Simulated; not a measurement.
# AlP(110) (F-43m bulk, slab 6 Å thick) with one adsorbed Ag per surface cell: relaxation and tunnelling images

The task: relax AlP(110) (F-43m bulk, slab 6 Å thick) with one adsorbed Ag per surface cell and compute the vacuum tail of its states by energy, as an STM tip samples it, and see how charge moves on adsorption.

The COD entry's cell or inner coordinates are ideal or old and differ from later refinements, so a difference from it is no clean test against experiment.

Method: DFT PBE, scalar-relativistic, plane waves, PAW.

## Step 1: The starting structure

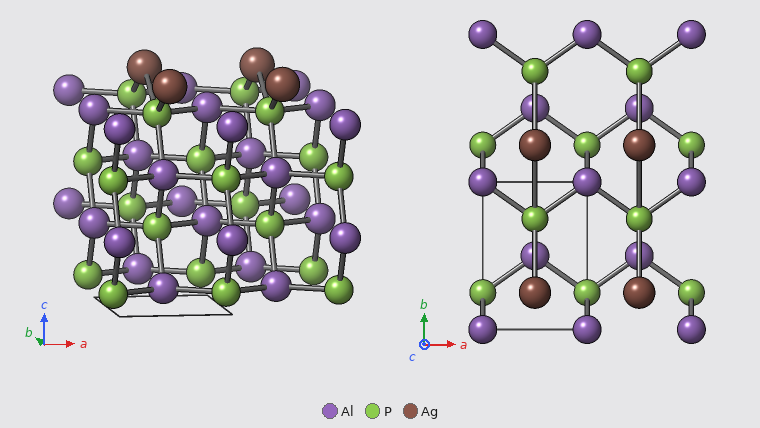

Start, viewed from the side (left, normal up) and from above (right); aluminium purple, phosphorus green, silver brown; 2×2 surface cells, with atoms on the cell's edges repeated; the outline under the slab is one cell, and the vacuum is left out.

Coordinates:

```
Al P Ag
1.0
     3.85444    0.00000    0.00000
     0.00000    5.45100    0.00000
     0.00000    0.00000   25.02166
Al P Ag
4 4 1
Direct
  0.50000 0.50000 0.35969
  0.00000 0.00000 0.43671
  0.50000 0.50000 0.51373
  0.00000 0.00000 0.59075
  0.00000 0.25000 0.35969
  0.50000 0.75000 0.43671
  0.00000 0.25000 0.51373
  0.50000 0.75000 0.59075
  0.50000 0.25000 0.64031
```

Slab cut from the bulk at the bulk's listed lattice constants, lower half held.

## Step 2: Relaxing the atoms

input.yaml

```yaml
crystal:
  lattice:
    - [3.85443906, 0.0, 0.0]
    - [0.0, 5.451, 0.0]
    - [0.0, 0.0, 25.0216584296]
  atoms:
    - { symbol: Al, position: [0.5, 0.5, 0.3596883886] }
    - { symbol: P, position: [0.0, 0.25, 0.3596883886] }
    - { symbol: Al, position: [0.0, 0.0, 0.4367104406] }
    - { symbol: P, position: [0.5, 0.75, 0.4367104406] }
    - { symbol: Al, position: [0.5, 0.5, 0.5137324926] }
    - { symbol: P, position: [0.0, 0.25, 0.5137324926] }
    - { symbol: Al, position: [0.0, 0.0, 0.5907545446] }
    - { symbol: P, position: [0.5, 0.75, 0.5907545446] }
    - { symbol: Ag, position: [0.5, 0.25, 0.6403116114], spin: 1.0 }
basis:
  ecutwfc: 420.0
  fft_grid_basis: typed
kpoints:
  mp_grid: { grid: [7, 5, 1] }
hamiltonian:
  xc: pbe
  pseudopotentials: { kind: paw }
scf:
  occupations: { method: gaussian, width: 0.05 }
output:
  forces: true
  eigenvalues: true
  populations: true
efield:
  axis: 3
  dipole_correction: true
  ramp_width: 0.04
magnetization:
  spin_polarized: true
relax:
  adjacent_minimum: "off"
  f_tol: 0.04
  max_steps: 40
  constraints: [{ sites: [0, 1, 2, 3] }]
```

The run is started by

```
dft run input.yaml --threads 2 --pin off --max-ram 4423MiB --backend cpu --events-out ev --progress --plain --runs-dir out
```

Standard output:

```text
Warning: RAYON_NUM_THREADS=2 ignored (pool sized by the plan → 2); use --threads N
Engine: dft, x86_64-unknown-linux-gnu
Pseudopotentials: kind: paw
Pseudopotential: Al, paw, valence charge 3, recommended cutoff 420 eV (normal), Al.paw
Pseudopotential: P, paw, valence charge 5, recommended cutoff 420 eV (normal), P.paw
Pseudopotential: Ag, paw, valence charge 19, recommended cutoff 420 eV (normal), Ag.paw
Functional definition: PBE
  parameter kappa = 0.804
  parameter beta = 0.06672455060314922
  exchange = pbe_x(kappa = kappa, mu = beta*pi^2/3)
  correlation = pbe_c(beta = beta)
Crystal: 9 atoms, lattice volume = 525.719 Å³
Basis set: ecut = 420 eV, 10269 PW (Γ), exchange–correlation on 54×80×360 points (8 copies of the dense FFT grid, shifted against one another)
Bands: 35, of which v1, the nominal top of the filled ones, is band 26 counted from 1 (25 counted from 0)
Symmetry: 2 space group operations
k-points: 12 of 35 (time reversal used)
Non-local potential: Al, projectors of the file, l = 0: 2, l = 1: 2, l = 2: 1
Non-local potential: P, projectors of the file, l = 0: 2, l = 1: 2, l = 2: 2
Non-local potential: Ag, projectors of the file, l = 0: 3, l = 1: 2, l = 2: 2, l = 3: 1
PAW form: soft (Blöchl's): semilocal exchange-correlation on the pseudo side does not see the compensation charge
PAW one-centre angular grid: Al, 110 points (default); XC on 64 Gauss nodes
PAW one-centre angular grid: P, 110 points (default); XC on 64 Gauss nodes
PAW one-centre angular grid: Ag, 590 points (default); XC on 64 Gauss nodes
Initial density: superposition of atomic densities (neutral atoms: chi_scale 0, normalization atom)
Starting moments: Σ|m| = 1 μB on 1 of 9 sites
Initial wavefunctions: pseudopotential atomic-orbital guess
Functional: x = pbe(κ = 0.804, μ = 0.2195149727645171), c = pbe(β = 0.06672455060314922)
SCF iter   1: F=—  HF=-12767.087812 eV  |F-HF|=—  |Δ(HF+E_count)|=         —  Δρ=2.34e-2 (↑2.34e-2 ↓1.45e-2)  dr2=1.40e1  dr2_m=5.81e-1  M=0.295 μB ∫|m|=0.301 μB  β_m=0.30  ethr=3.10e-3  p=0.000 e·Å  D=2.41e-8 V/Å  ΔV_dip=-0.00 eV  dr2_dipole=3.04e-1  V_vac-E_F(+/−)=5.85/5.85 eV  ⟨swp⟩=12.4  Hψ=5673  notcnv=0  defer=3
efield: sawtooth ramp at fractional position 0.9800 (placed from the atoms, in the widest stretch of the axis that holds none; the zero of the levels goes with the place), width 0.0400; the density the first Hamiltonian is built on has a dipole p = 0.000 e·Å; the dipole correction subtracts the counter field D = 2.41e-8 V/Å, which shifts the + side's vacuum level by -0.00 eV against the − side's; the planar-averaged density in the ramp window peaks in size at 8.7e-8 e/Å³
preconditioner: auto → LDOS  [metal: Δε(μ)=0.025 eV  Ē_g=7.640 eV  σ=0.050 eV  W_gap=0.28  n_scr=50 (ndim 8)  ℏωp=10.6 eV  f_vac=0.564  D(μ)=4.46/eV (n_scr^D=14)]
spin=Collinear: LDOS preconditioning applied to the charge; magnetization (m = ρ↑ − ρ↓) channel mixes plain (no charge-response kernel on spin).
SCF iter   2: F=—  HF=-12765.408946 eV  |F-HF|=—  |Δ(HF+E_count)|=    1.68e0  Δρ=1.60e-2 (↑1.60e-2 ↓9.98e-3)  dr2=6.65e0  dr2_m=3.31e-1  M=0.257 μB ∫|m|=0.259 μB  β_m=0.30  ethr=3.10e-3  p=-0.069 e·Å  D=-2.38e-2 V/Å  ΔV_dip=0.59 eV  dr2_dipole=3.20e-1  V_vac-E_F(+/−)=5.61/5.01 eV  ⟨swp⟩=3.0  Hψ=1747  notcnv=0  defer=81  κ⁻¹=1.0e0(r=1)
SCF iter   3: F=—  HF=-12764.571949 eV  |F-HF|=—  |Δ(HF+E_count)|=   8.37e-1  Δρ=9.81e-3 (↑9.81e-3 ↓6.32e-3)  dr2=2.33e0  dr2_m=1.87e-1  M=0.249 μB ∫|m|=0.253 μB  β_m=0.30  ethr=3.10e-3  p=-0.131 e·Å  D=-4.53e-2 V/Å  ΔV_dip=1.13 eV  dr2_dipole=4.11e-1  V_vac-E_F(+/−)=5.12/3.98 eV  ⟨swp⟩=3.6  Hψ=1546  notcnv=0  defer=81  κ⁻¹=1.7e-2(r=2)
SCF iter   4: F=—  HF=-12764.346691 eV  |F-HF|=—  |Δ(HF+E_count)|=   2.25e-1  Δρ=7.20e-3 (↑7.20e-3 ↓4.08e-3)  dr2=1.26e0  dr2_m=1.02e-1  M=0.250 μB ∫|m|=0.254 μB  β_m=0.30  ethr=3.10e-3  p=-0.087 e·Å  D=-2.99e-2 V/Å  ΔV_dip=0.75 eV  dr2_dipole=2.69e-1  V_vac-E_F(+/−)=4.83/4.08 eV  ⟨swp⟩=1.9  Hψ=1053  notcnv=0  defer=74  κ⁻¹=8.9e-3(r=3)
SCF iter   5: F=—  HF=-12764.196451 eV  |F-HF|=—  |Δ(HF+E_count)|=   1.50e-1  Δρ=5.06e-3 (↑5.06e-3 ↓3.84e-3)  dr2=4.00e-1  dr2_m=5.61e-2  M=0.279 μB ∫|m|=0.280 μB  β_m=0.30  ethr=2.46e-3  p=-0.038 e·Å  D=-1.32e-2 V/Å  ΔV_dip=0.33 eV  dr2_dipole=9.43e-2  V_vac-E_F(+/−)=4.36/4.03 eV  ⟨swp⟩=3.1  Hψ=1065  notcnv=0  defer=74  κ⁻¹=4.4e-3(r=4)
SCF iter   6: F=—  HF=-12764.160664 eV  |F-HF|=—  |Δ(HF+E_count)|=   3.58e-2  Δρ=2.96e-3 (↑2.96e-3 ↓2.58e-3)  dr2=9.53e-2  dr2_m=2.98e-2  M=0.323 μB ∫|m|=0.324 μB  β_m=0.30  ethr=7.84e-4  p=-0.000 e·Å  D=-1.45e-4 V/Å  ΔV_dip=0.00 eV  dr2_dipole=2.06e-2  V_vac-E_F(+/−)=4.26/4.26 eV  ⟨swp⟩=3.2  Hψ=1235  notcnv=0  defer=77  κ⁻¹=6.6e-4(r=5)
SCF iter   7: F=—  HF=-12764.158407 eV  |F-HF|=—  |Δ(HF+E_count)|=   2.26e-3  Δρ=2.02e-3 (↑2.02e-3 ↓1.97e-3)  dr2=2.58e-2  dr2_m=1.58e-2  M=0.377 μB ∫|m|=0.378 μB  β_m=0.30  ethr=1.87e-4  p=0.024 e·Å  D=8.15e-3 V/Å  ΔV_dip=-0.20 eV  dr2_dipole=1.31e-3  V_vac-E_F(+/−)=4.20/4.41 eV  ⟨swp⟩=3.3  Hψ=1279  notcnv=0  defer=80  κ⁻¹=2.1e-4(r=6)
SCF iter   8: F=—  HF=-12764.163673 eV  |F-HF|=—  |Δ(HF+E_count)|=   5.27e-3  Δρ=1.46e-3 (↑1.46e-3 ↓1.32e-3)  dr2=1.27e-2  dr2_m=8.28e-3  M=0.400 μB ∫|m|=0.400 μB  β_m=0.30  ethr=5.05e-5  p=0.010 e·Å  D=3.45e-3 V/Å  ΔV_dip=-0.09 eV  dr2_dipole=3.02e-3  V_vac-E_F(+/−)=4.28/4.36 eV  ⟨swp⟩=2.1  Hψ=1268  notcnv=0  defer=80  κ⁻¹=1.1e-4(r=7)
SCF iter   9: F=—  HF=-12764.164584 eV  |F-HF|=—  |Δ(HF+E_count)|=   9.11e-4  Δρ=1.04e-3 (↑1.04e-3 ↓9.71e-4)  dr2=2.40e-3  dr2_m=4.56e-3  M=0.443 μB ∫|m|=0.444 μB  β_m=0.30  ethr=2.48e-5  p=0.017 e·Å  D=5.93e-3 V/Å  ΔV_dip=-0.15 eV  dr2_dipole=2.85e-4  V_vac-E_F(+/−)=4.28/4.43 eV  ⟨swp⟩=2.4  Hψ=1098  notcnv=0  defer=80  κ⁻¹=5.5e-5(r=8)
SCF iter  10: F=—  HF=-12764.166138 eV  |F-HF|=—  |Δ(HF+E_count)|=   1.55e-3  Δρ=7.89e-4 (↑7.89e-4 ↓7.37e-4)  dr2=1.60e-3  dr2_m=2.61e-3  M=0.479 μB ∫|m|=0.480 μB  β_m=0.30  ethr=4.71e-6  p=0.017 e·Å  D=5.91e-3 V/Å  ΔV_dip=-0.15 eV  dr2_dipole=9.94e-5  V_vac-E_F(+/−)=4.29/4.44 eV  ⟨swp⟩=1.8  Hψ=1133  notcnv=0  defer=79  κ⁻¹=1.5e-5(r=8)
SCF iter  11: F=—  HF=-12764.167441 eV  |F-HF|=—  |Δ(HF+E_count)|=   1.30e-3  Δρ=6.22e-4 (↑6.22e-4 ↓5.55e-4)  dr2=7.78e-4  dr2_m=1.59e-3  M=0.512 μB ∫|m|=0.513 μB  β_m=1.00  ethr=3.13e-6  p=0.017 e·Å  D=5.97e-3 V/Å  ΔV_dip=-0.15 eV  dr2_dipole=3.29e-5  V_vac-E_F(+/−)=4.29/4.44 eV  ⟨swp⟩=2.5  Hψ=1185  notcnv=0  defer=79  κ⁻¹=5.5e-6(r=8)
SCF iter  12: F=—  HF=-12764.170927 eV  |F-HF|=—  |Δ(HF+E_count)|=   3.49e-3  Δρ=4.10e-4 (↑4.10e-4 ↓3.70e-4)  dr2=8.70e-4  dr2_m=6.50e-4  M=0.633 μB ∫|m|=0.635 μB  β_m=1.00  ethr=1.53e-6  p=0.018 e·Å  D=6.03e-3 V/Å  ΔV_dip=-0.15 eV  dr2_dipole=2.74e-7  V_vac-E_F(+/−)=4.30/4.45 eV  ⟨swp⟩=2.6  Hψ=1287  notcnv=0  defer=79  κ⁻¹=3.5e-5(r=8)
SCF iter  13: F=—  HF=-12764.174368 eV  |F-HF|=—  |Δ(HF+E_count)|=   3.44e-3  Δρ=4.63e-4 (↑4.63e-4 ↓4.05e-4)  dr2=2.39e-3  dr2_m=6.81e-4  M=0.758 μB ∫|m|=0.761 μB  β_m=1.00  ethr=1.53e-6  p=0.018 e·Å  D=6.03e-3 V/Å  ΔV_dip=-0.15 eV  dr2_dipole=1.16e-5  V_vac-E_F(+/−)=4.30/4.46 eV  ⟨swp⟩=2.4  Hψ=1332  notcnv=0  defer=79  κ⁻¹=1.2e-4(r=8)
SCF iter  14: F=—  HF=-12764.177511 eV  |F-HF|=—  |Δ(HF+E_count)|=   3.14e-3  Δρ=4.69e-4 (↑4.69e-4 ↓3.86e-4)  dr2=4.33e-3  dr2_m=4.72e-4  M=0.856 μB ∫|m|=0.859 μB  β_m=1.00  ethr=1.53e-6  p=0.018 e·Å  D=6.09e-3 V/Å  ΔV_dip=-0.15 eV  dr2_dipole=3.09e-5  V_vac-E_F(+/−)=4.31/4.46 eV  ⟨swp⟩=2.3  Hψ=1263  notcnv=0  defer=79  κ⁻¹=1.8e-4(r=8)
SCF iter  15: F=—  HF=-12764.179640 eV  |F-HF|=—  |Δ(HF+E_count)|=   2.13e-3  Δρ=4.67e-4 (↑4.67e-4 ↓3.74e-4)  dr2=6.98e-3  dr2_m=1.96e-4  M=0.907 μB ∫|m|=0.911 μB  β_m=1.20  ethr=1.53e-6  p=0.018 e·Å  D=6.26e-3 V/Å  ΔV_dip=-0.16 eV  dr2_dipole=4.36e-5  V_vac-E_F(+/−)=4.31/4.47 eV  ⟨swp⟩=2.1  Hψ=1250  notcnv=0  defer=79
Mixer restart at iter 15: flushing history
spin-set hold released at iteration 15 (site moments' squared step at or under half its running peak, from the soft ceiling on): the magnetisation degrees of freedom join the quasi-Newton model from the next iteration; the mixer history was flushed
SCF iter  16: F=—  HF=-12764.179361 eV  |F-HF|=—  |Δ(HF+E_count)|=   2.79e-4  Δρ=3.11e-4 (↑3.11e-4 ↓2.87e-4)  dr2=4.32e-3  dr2_m=1.57e-5  M=0.928 μB ∫|m|=0.933 μB  β_m=0.59  ethr=1.53e-6  p=0.018 e·Å  D=6.25e-3 V/Å  ΔV_dip=-0.16 eV  dr2_dipole=4.81e-5  V_vac-E_F(+/−)=4.31/4.47 eV  ⟨swp⟩=2.1  Hψ=1297  notcnv=0  defer=79
density mixer auto → msr1: a metal under ldos (density of states about μ 0.50 of a free-electron gas's, 50 screened modes)
SCF iter  17: F=—  HF=-12764.176848 eV  |F-HF|=—  |Δ(HF+E_count)|=   2.51e-3  Δρ=2.59e-4 (↑2.04e-4 ↓2.59e-4)  dr2=2.56e-4  dr2_m=2.30e-4  M=0.940 μB ∫|m|=0.948 μB  β_m=0.79  ethr=1.53e-6  p=0.021 e·Å  D=7.09e-3 V/Å  ΔV_dip=-0.18 eV  dr2_dipole=2.62e-8  V_vac-E_F(+/−)=4.30/4.48 eV  ⟨swp⟩=3.0  Hψ=1631  notcnv=0  defer=79
SCF iter  18: F=—  HF=-12764.178285 eV  |F-HF|=—  |Δ(HF+E_count)|=   1.44e-3  Δρ=8.31e-5 (↑7.18e-5 ↓8.31e-5)  dr2=2.64e-4  dr2_m=1.25e-5  M=0.927 μB ∫|m|=0.933 μB  β_m=0.71  ethr=5.02e-7  p=0.021 e·Å  D=7.07e-3 V/Å  ΔV_dip=-0.18 eV  dr2_dipole=1.07e-5  V_vac-E_F(+/−)=4.29/4.47 eV  ⟨swp⟩=3.3  Hψ=1614  notcnv=0  defer=79
SCF iter  19: F=—  HF=-12764.178337 eV  |F-HF|=—  |Δ(HF+E_count)|=   5.21e-5  Δρ=3.54e-5 (↑2.52e-5 ↓3.54e-5)  dr2=5.10e-5  dr2_m=2.82e-6  M=0.920 μB ∫|m|=0.926 μB  β_m=0.80  ethr=5.02e-7  p=0.021 e·Å  D=7.27e-3 V/Å  ΔV_dip=-0.18 eV  dr2_dipole=2.04e-5  V_vac-E_F(+/−)=4.28/4.47 eV  ⟨swp⟩=2.0  Hψ=1198  notcnv=0  defer=79
SCF iter  20: F=—  HF=-12764.178339 eV  |F-HF|=—  |Δ(HF+E_count)|=   1.43e-6  Δρ=1.87e-5 (↑1.32e-5 ↓1.87e-5)  dr2=1.99e-5  dr2_m=3.40e-7  M=0.921 μB ∫|m|=0.927 μB  β_m=0.71  ethr=7.84e-8  p=0.020 e·Å  D=7.04e-3 V/Å  ΔV_dip=-0.18 eV  dr2_dipole=1.70e-6  V_vac-E_F(+/−)=4.29/4.46 eV  ⟨swp⟩=17.7  Hψ=5535  notcnv=0
SCF iter  21: F=—  HF=-12764.178339 eV  |F-HF|=—  |Δ(HF+E_count)|=   1.94e-7  Δρ=9.96e-6 (↑9.70e-6 ↓9.96e-6)  dr2=9.73e-7  dr2_m=3.86e-7  M=0.921 μB ∫|m|=0.927 μB  β_m=0.64  ethr=3.90e-8  p=0.020 e·Å  D=7.03e-3 V/Å  ΔV_dip=-0.18 eV  dr2_dipole=1.27e-7  V_vac-E_F(+/−)=4.29/4.46 eV  ⟨swp⟩=8.1  Hψ=3303  notcnv=0
SCF iter  22: F=—  HF=-12764.178340 eV  |F-HF|=—  |Δ(HF+E_count)|=   1.06e-6  Δρ=3.86e-6 (↑3.86e-6 ↓3.84e-6)  dr2=1.08e-7  dr2_m=6.39e-8  M=0.920 μB ∫|m|=0.926 μB  β_m=0.73  ethr=1.91e-9  p=0.020 e·Å  D=7.00e-3 V/Å  ΔV_dip=-0.18 eV  dr2_dipole=7.47e-10  V_vac-E_F(+/−)=4.29/4.46 eV  ⟨swp⟩=6.4  Hψ=2794  notcnv=0
SCF iter  23: F=-12764.178340 eV  HF=-12764.178340 eV  |F-HF|=1.11e-8  |Δ(HF+E_count)|=   1.36e-7  Δρ=1.02e-6 (↑9.20e-7 ↓1.02e-6)  dr2=1.91e-8  dr2_m=3.11e-9  M=0.920 μB ∫|m|=0.926 μB  ethr=2.11e-10  p=0.020 e·Å  D=7.00e-3 V/Å  ΔV_dip=-0.18 eV  dr2_dipole=3.31e-9  V_vac-E_F(+/−)=4.29/4.46 eV  ⟨swp⟩=4.6  Hψ=1978  notcnv=0
SCF 1 converged in 23 iterations: F = -12764.178340 eV  dr2 = 1.91e-8
relax step   1: F+E_penalty+E_count = -12764.17833989 eV  Δ(F+E_penalty+E_count) = +0.000e0 eV  max|allowed force component| = 8.375e-1 eV/Å  Δτ_max = 0.0000 Å  (23 SCF iters, dr2 threshold 4.00e-5 eV, accepted)
[... 27 lines left out ...]
relax step   2: F+E_penalty+E_count = -12764.45051518 eV  Δ(F+E_penalty+E_count) = -2.722e-1 eV  max|allowed force component| = 3.872e-1 eV/Å  Δτ_max = 0.1969 Å  (13 SCF iters, dr2 threshold 4.38e-5 eV, accepted)
[... 42 lines left out ...]
relax step   4: F+E_penalty+E_count = -12764.49768814 eV  Δ(F+E_penalty+E_count) = -4.167e-2 eV  max|allowed force component| = 1.418e-1 eV/Å  Δτ_max = 0.1396 Å  (7 SCF iters, dr2 threshold 1.00e-4 eV, accepted)
[... 36 lines left out ...]
relax step   6: F+E_penalty+E_count = -12764.50442836 eV  Δ(F+E_penalty+E_count) = -1.291e-4 eV  max|allowed force component| = 4.301e-2 eV/Å  Δτ_max = 0.0268 Å  (9 SCF iters, accepted)
[... 19 lines left out ...]
relax step   7: F+E_penalty+E_count = -12764.50472853 eV  Δ(F+E_penalty+E_count) = -3.002e-4 eV  max|allowed force component| = 2.575e-3 eV/Å  Δτ_max = 0.0125 Å  (10 SCF iters, accepted)
SCF converged after 10 iterations
Stability not checked: this state was not tested for a lower state beside it, because the mixer in use, unlike msr1, does not test its closes by its own steps (another_mixer; see scf.mixing.algorithm and scf.lower_state_search)
Magnetization: -0.0000 μB (25.5000 up, 25.5000 down)
Absolute magnetization: 0.0000 μB (∫|ρ↑−ρ↓|, with the PAW one-centre terms)
Spin contamination: 0.0000 ħ² per cell (⟨S²⟩ above its minimum at these occupations)
Per-site moments (μB) at R_I (Å): [(-1.8671007160046384e-8, 0.9736452795108591), (-4.691436511621564e-7, 0.973645279510859), (-1.410638912151122e-7, 0.973645279510859), (-2.5032829842882494e-8, 0.9736452795108591), (-3.7016421193632497e-8, 0.9827147495944338), (-8.648462061129733e-7, 0.9788719076258012), (-1.0127911806653927e-6, 0.9842757993516764), (-3.536874926712968e-7, 0.9842757993516764), (-3.6800080501051403e-7, 1.0359428031808378)]
Free energy (F): -12764.504729 eV
Harris-Foulkes:  -12764.504729 eV  (|F-HF|=6.91e-11)
Internal energy: -12764.501181 eV  (E = F + TS)
E sigma→0 (E₀):  -12764.502955 eV
Entropy (-TS):   -0.003547 eV (-0.394 meV/atom)
Fermi energy:    -0.351849 eV
Dipole field:    D = 0.006657 V/Å  (p = 0.019341 e·Å, saw-weighted, corrected)
Work function:   Φ+ = 4.1219 eV   Φ− = 4.2884 eV
Levels:          The Fermi level and band energies are counted from a zero that moves with the ramp; work functions are not
--- Per-component energies (eV) ---
  E_band       = -742.862125
  E_kinetic    = 894.529306
  E_local      = -23944.835497  (includes V_loc(G=0)·N_el)
  E_nonlocal   = 258.222910
  E_hartree    = 11547.590182
  E_xc         = -585.454905
  E_vxc        = -587.597548  (∫ρ·V_xc dr)
  E_paw        = -8049.830373  (= ΣΔE_a)
  E_vpaw       = -458.060167  (= ΣTr[D̂ρ^β])
  E_aug_tail   = 0.000317  (compensation charges beyond the density's cutoff)
  E_efield     = 0.000064  (sawtooth field / dipole correction)
  E_vefield    = -0.301484  (∫n·V_field dr)
  E_ewald      = 7115.276814
  E_smearing   = -0.003547  (= −TS)
  E_closure    = -0.000000  (closes the sum)
  Σ components = -12764.504729   (vs F -12764.504729, Δ=0.00e0)
--- Forces (eV/Å), atoms counted from 1 ---
  atom   1  Al     0.00000000    -1.26515668     1.27619005
  atom   2  P      0.00000000     0.56267262    -1.18477946
  atom   3  Al     0.00000000     0.37266186    -0.01289715
  atom   4  P      0.00000000     0.32850647    -0.07919997
  atom   5  Al     0.00000000    -0.00098772    -0.00107570
  atom   6  P      0.00000000     0.00257535     0.00117055
  atom   7  Al     0.00000000     0.00052738    -0.00021433
  atom   8  P      0.00000000    -0.00103733     0.00060613
  atom   9  Ag     0.00000000     0.00023465     0.00019968
  max |Σ_I F_I| component: 3.39e-6 eV/Å
--- Band table (eV; the first three rows and the last of 24) ---
[... 4 lines left out ...]
--- Relaxed structure (7 steps of the walk, 7 accepted, 0 SCFs on fresh bases) ---
  F+E_penalty+E_count = -12764.50472853 eV   max|allowed force component| = 2.575e-3 eV/Å
  atoms:
    - { symbol: Al, position: [0.5, 0.49999999999999994, 0.35968838859999996] }
    - { symbol: P, position: [0.0, 0.24999999999999997, 0.35968838859999996] }
    - { symbol: Al, position: [0.0, 0.0, 0.4367104406] }
    - { symbol: P, position: [0.5, 0.7499999999999999, 0.4367104406] }
    - { symbol: Al, position: [0.5, 0.5029126930304675, 0.517238876253412] }
    - { symbol: P, position: [0.0, 0.24620951598922017, 0.5149246004905023] }
    - { symbol: Al, position: [0.0, -0.020046597980449343, 0.5911149206681836] }
    - { symbol: P, position: [0.5, 0.7273150973908051, 0.6026231228356813] }
    - { symbol: Ag, position: [0.5, 0.2881810217423609, 0.6329841116554488] }
--- Löwdin populations: 9 sites ---
  site symbol       q [e]    m [muB]
     0     Al      2.4863    -0.0000
     1      P      5.4277    -0.0000
     2     Al      2.6167    -0.0000
     3      P      5.3291    -0.0000
     4     Al      2.6508    -0.0000
     5      P      5.3261    -0.0000
     6     Al      2.8649    -0.0000
     7      P      5.3926    -0.0000
     8     Ag     18.5441    -0.0000
  spilling = 0.007096 (of n_electrons = 51.000000)
```

It took 4.1 min on 2 threads of Intel Xeon Platinum 8259CL at 2.50GHz (Skylake/Cascade Lake), shared host; peak memory 0.98 GiB.

The steps of the relaxation:

```
step  E - E(step 1) (eV/cell)  largest force component (eV/Å)
   1                   0.0000                          0.8375
   2                  -0.2722                          0.3872
   3                  -0.2777                          0.7087
   4                  -0.3193                          0.1418
   5                  -0.3260                          0.0469
   6                  -0.3261                          0.0430
   7                  -0.3264                          0.0026
```

Step 1 is the start.

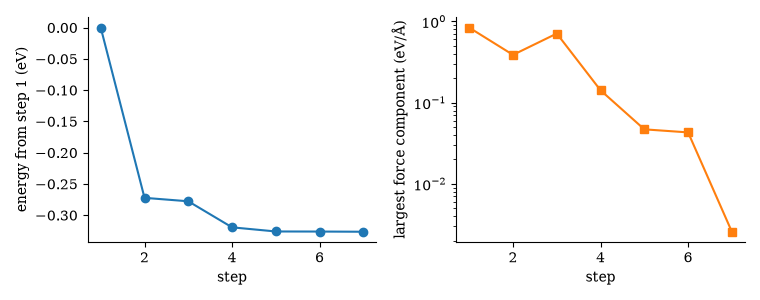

Energy and largest force along the relaxation.

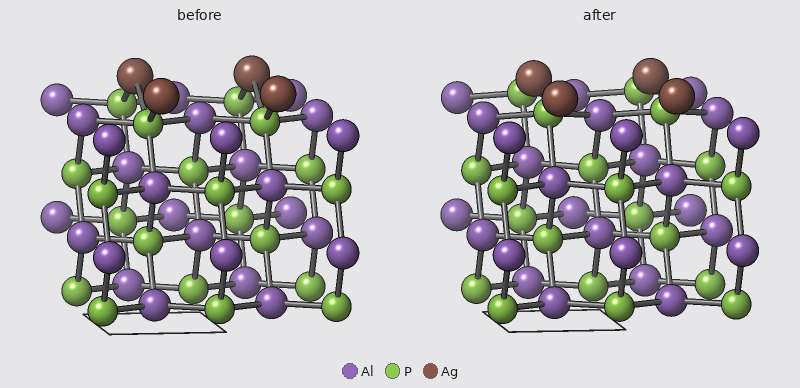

The structure before (left) and after (right) the relaxation, drawn at the same scale.

The cell repeats along c, and a dipole correction in the vacuum removes the field between the copies.

Atoms 1, 2, 3, 4 (counted from 1; the input counts from 0) are held at their places.

Read from this run: work function 4.12 eV (top face), 4.29 eV (bottom face); dipole along +c 0.019 e·Å per cell.

[end of part 1 of 3]
